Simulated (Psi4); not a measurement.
# Two attempts at H2CO (formaldehyde)

Wanted: the excited states of H2CO (formaldehyde), EOM-CC2/aug-cc-pVDZ (sfX2C).

Program for the calculation: Psi4 1.11.

8 further runs of the same task are left out: 2 that didn't finish, 6 set aside as unsound or not needed.

**What is known from experiment.**

Formaldehyde is a planar molecule in its electronic ground state, X̃ ¹A₁. The ground-state rotational constants from earlier work, based on microwave frequencies and combination differences, are A″ = 281970.572 ± 0.024 MHz, B″ = 38836.0455 ± 0.0013 MHz and C″ = 34002.2034 ± 0.0012 MHz, as quoted in [1]. A fit to the Doppler-limited ultraviolet 2₀¹4₀³ band of the vapour at 293 K and 50 Pa gives 281970.85 ± 0.27, 38836.53 ± 0.27 and 34002.67 ± 0.16 MHz [1]. The two sets differ by less than 0.5 MHz, though for C″ this is about three times the fit uncertainty; the earlier set is the more precise. All these constants include zero-point motion. Those of the equilibrium structure are higher, by roughly 1 % for A and less for B and C.

The near-ultraviolet absorption leads to the Ã ¹A₂ state, which is pyramidal at equilibrium. Laser absorption at 293 K places the origin of the 2₀¹4₀³ band at 30340.08 cm⁻¹ and that of the 2₀²4₀¹ band at 919120592 ± 48 MHz, where the uncertainty is that of the fit only and the absolute accuracy is about 600 MHz [1]. Both upper levels carry quanta of C=O stretching and out-of-plane bending, so neither origin is a vertical or a 0–0 excitation energy. The upper-state constants A′, B′ and C′ are 246402.8 ± 4.0, 33158.0 ± 1.9 and 30268.8 ± 2.3 MHz for the level 2¹4³, and 259111.6 ± 4.3, 32952.3 ± 3.3 and 29764.4 ± 3.9 MHz for 2²4¹ [1]. Data at the high-wavenumber end were excluded from the 2₀¹4₀³ fit because line positions there were strongly perturbed [1].

Dual-comb spectroscopy of the vapour, at a resolution of 50 GHz, identified individual rovibronic transitions at 873.8, 874.6 and 875.4 THz (each ± 0.1 THz) in the 4₀³ band, and at 884.5 ± 0.2, 885.3 ± 0.2 and 886.2 ± 0.1 THz in the 2₀¹4₀¹ band [2]. These are not band maxima.

Photoionization of the gas, made by pyrolysis of paraformaldehyde, gives an appearance energy of 10.88 ± 0.04 eV for H₂CO⁺, from a linear extrapolation at threshold [3]. The source finds it in excellent agreement with the literature ionization energy [3].

The vibrational frequencies come from molecules in cold solids. In an argon matrix at 11 K, formaldehyde from irradiated methanol ice has its C=O stretch at 1742.1 cm⁻¹ and its CH₂ scissoring mode at 1499.1 cm⁻¹ [5]. Formaldehyde ice at 15 K absorbs near 1727 cm⁻¹ and at 1499 and 1253 cm⁻¹ [4]; the last band is probably the CH₂ rock. Formaldehyde formed from OCS and hydrogen atoms on amorphous water ice at 10 K has bands at 1720 and 1500 cm⁻¹ [6]. The C=O stretch is thus 15 to 22 cm⁻¹ lower in the ices than in argon, presumably through stronger intermolecular interactions, while the scissoring mode hardly moves. For the C=O stretch, the argon value is the closest of these to the free molecule. Harmonic frequencies for both modes lie higher than the observed fundamentals, by roughly 30 cm⁻¹, because of anharmonicity.

Sources

[1] "Spectroscopy of formaldehyde in the 30140-30790cm^-1 range" (2008, arXiv:0804.0207)
[2] "Broadband near-ultraviolet dual comb spectroscopy" (2023, arXiv:2312.07038)
[3] "Experimental Characterization of the Isomer-Selective Generation of the Astrochemically Relevant Hydroxymethylene Radical Cation (HCOH•+/DCOH•+)" (2024, doi:10.1021/acs.jpclett.4c02374)
[4] "H-atom addition and abstraction reactions in mixed CO, H2CO and CH3OH ices: an extended view on complex organic molecule formation" (2016, arXiv:1606.01049)
[5] "VIZSLA -- Versatile Ice Zigzag Sublimation Setup for Laboratory Astrochemistry" (2021, arXiv:2107.00445)
[6] "Successive H-atom addition to solid OCS on compact amorphous solid water" (2021, arXiv:2109.02296)

This is context; the session makes no direct comparison.

### Step 1. The molecule

The species is H2CO (4 atoms), meant as a singlet with charge 0. As SMILES, `C=O`. Geometry: relaxed at PBE0-D4/def2-TZVP.

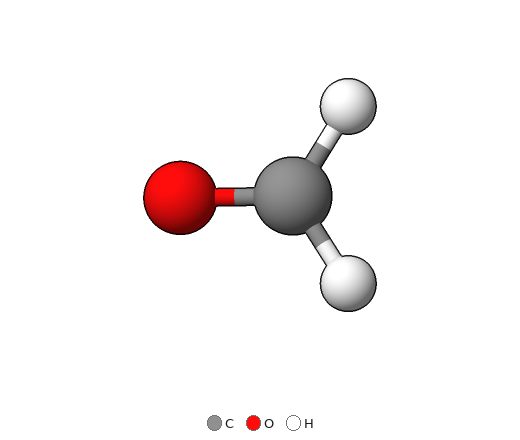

The structure, seen from a chosen angle (carbon grey, oxygen red, hydrogen white).

### Step 2. Try one

Input file run.py:

```python
import psi4

psi4.set_memory(1600000000)
psi4.set_num_threads(1)
psi4.set_output_file('run.log', False)

mol = psi4.geometry("""
0 1
C     -0.002800    -0.002200    -0.003300
O      0.692000     0.544400     0.801300
H     -0.544800     0.559700    -0.790500
H     -0.144300    -1.101900    -0.007500
units bohr
symmetry c1
""")

psi4.set_options({
    'basis': 'aug-cc-pVDZ',
    'reference': 'rhf',
    'scf_type': 'pk',
    'roots_per_irrep': [1],
    'maxiter': 60,
    'relativistic': 'x2c',
})

e_tot, wfn = psi4.properties('eom-cc2', properties=['oscillator_strength'], return_wfn=True)
print('E =', round(e_tot, 9))
```

Run with:

```sh
$ python run.py
```

run.log:

```text
[...]
  Running in c1 symmetry.
[...]
  Nuclear repulsion =   59.447142756982920
[...]
  Multiplicity = 1
[...]
  Nalpha       = 8
  Nbeta        = 8
[...]
    Number of basis functions: 64
[...]
    WARNING: The X2C and Dirac Hamiltonians have substatially different eigenvalues!
             This is probably caused by the recontraction of the basis set.
[...]
   @RHF iter   1:  -109.96510649782942    3.52668e+00   1.39697e-02 DIIS/ADIIS
[...]
   @RHF iter  13:  -110.22544230677229   -4.83169e-13   2.31072e-11 DIIS
[...]
    Orbital Energies [Eh]
    ---------------------
    Doubly Occupied:
       1A    -20.674527     2A    -11.488516     3A     -1.703381
       4A     -1.209968     5A     -1.017129     6A     -1.007715
       7A     -0.719261     8A     -0.254336
[...]
  @RHF Final Energy:  -110.22544230677229
   => Energetics <=
    Nuclear Repulsion Energy =             59.4471427569829203
    One-Electron Energy =                -263.1955013924917353
    Two-Electron Energy =                  93.5229163287365282
    Total Energy =                       -110.2254423067722939
[...]
 Multipole Moments:
 ------------------------------------------------------------------------------------
     Multipole            Electronic (a.u.)      Nuclear  (a.u.)        Total (a.u.)
 ------------------------------------------------------------------------------------
 L = 1.  Multiply by 2.5417464519 to convert [e a0] to [Debye]
 Dipole X            :          0.6155330           -0.6828326           -0.0672996
 Dipole Y            :          0.4843430           -0.5372267           -0.0528837
 Dipole Z            :          0.7127368           -0.7906885           -0.0779517
 Magnitude           :                                                    0.1157687
[...]
      * MP2 total energy                      = -110.499471266896094
[...]
                     Excitation Energy              Total Energy
[...]
	                   Ground State -> Excited State Transitions
	                   Excitation Energy          OS       RS        RS     Einstein A
[...]
```

Standard output:

```text
E = -110.413556212
```

It took 15 s on 1 thread of Intel Xeon Platinum 8175M at 2.50GHz (Skylake/Cascade Lake), shared host; peak memory 0.36 GiB.

### Step 3. Reading the log

The run finished; that doesn't make the result usable.

The cause is that the coordinates are read in the wrong unit, so the molecule is scaled by the ratio of bohr to ångström. As the program read them, the closest atoms are 0.59 Å apart, against 1.11 Å in the sound input.

### Step 4. Second attempt

Input file job.py:

```python
import psi4

psi4.set_memory(1600000000)
psi4.set_num_threads(1)
psi4.set_output_file('run.log', False)

geom = psi4.geometry("""
0 1
C
O 1 1.195366
H 1 1.108684 2 122.0273
H 1 1.108774 3 115.9503 2 179.9965
units angstrom
symmetry c1
""")

psi4.set_options({
    'basis': 'aug-cc-pVDZ',
    'reference': 'rhf',
    'scf_type': 'pk',
    'roots_per_irrep': [1],
    'relativistic': 'x2c',
})

E, wfn = psi4.properties("eom-cc2", properties=['oscillator_strength'], return_wfn=True)
print(f'eom-cc2 energy: {E:.10f} Eh')
```

Run with:

```sh
$ python job.py
```

run.log:

```text
[...]
  Running in c1 symmetry.
[...]
  Nuclear repulsion =   31.458071317381854
[...]
  Multiplicity = 1
[...]
  Nalpha       = 8
  Nbeta        = 8
[...]
    Number of basis functions: 64
[...]
    WARNING: The X2C and Dirac Hamiltonians have substatially different eigenvalues!
             This is probably caused by the recontraction of the basis set.
[...]
   @RHF iter   1:  -113.88529440291821   -7.12044e-01   5.87645e-03 DIIS/ADIIS
[...]
   @RHF iter  13:  -113.94862174185955   -1.27898e-13   4.11304e-11 DIIS
[...]
    Orbital Energies [Eh]
    ---------------------
    Doubly Occupied:
       1A    -20.607569     2A    -11.357705     3A     -1.420558
       4A     -0.868907     5A     -0.695133     6A     -0.656826
       7A     -0.542345     8A     -0.440252
[...]
  @RHF Final Energy:  -113.94862174185955
   => Energetics <=
    Nuclear Repulsion Energy =             31.4580713173818545
    One-Electron Energy =                -217.6347959091098687
    Two-Electron Energy =                  72.2281028498684492
    Total Energy =                       -113.9486217418595544
[...]
 Multipole Moments:
 ------------------------------------------------------------------------------------
     Multipole            Electronic (a.u.)      Nuclear  (a.u.)        Total (a.u.)
 ------------------------------------------------------------------------------------
 L = 1.  Multiply by 2.5417464519 to convert [e a0] to [Debye]
 Dipole X            :          0.0000423           -0.0000532           -0.0000110
 Dipole Y            :          0.0001446           -0.0001107            0.0000339
 Dipole Z            :          1.1199295           -2.2199749           -1.1000453
 Magnitude           :                                                    1.1000453
[...]
      * MP2 total energy                      = -114.285992820170677
[...]
                     Excitation Energy              Total Energy
[...]
	                   Ground State -> Excited State Transitions
	                   Excitation Energy          OS       RS        RS     Einstein A
[...]
```

Standard output:

```text
eom-cc2 energy: -114.1384009587 Eh
```

It took 16 s on 1 thread of Intel Xeon Platinum 8175M at 2.50GHz (Skylake/Cascade Lake), shared host; peak memory 0.36 GiB.

### Step 5. Results

At EOM-CC2/aug-cc-pVDZ (sfX2C):

```
                             quantity          value
    ground-state or mean-field energy  -114.29175 Eh
  HOMO energy (Hartree–Fock orbitals)      -11.98 eV
  LUMO energy (Hartree–Fock orbitals)        0.90 eV
HOMO–LUMO gap (Hartree–Fock orbitals)       12.88 eV
                        T1 diagnostic          0.016
             lowest excitation energy        4.17 eV
```

The first attempt's energy was +103.141 eV off this one.
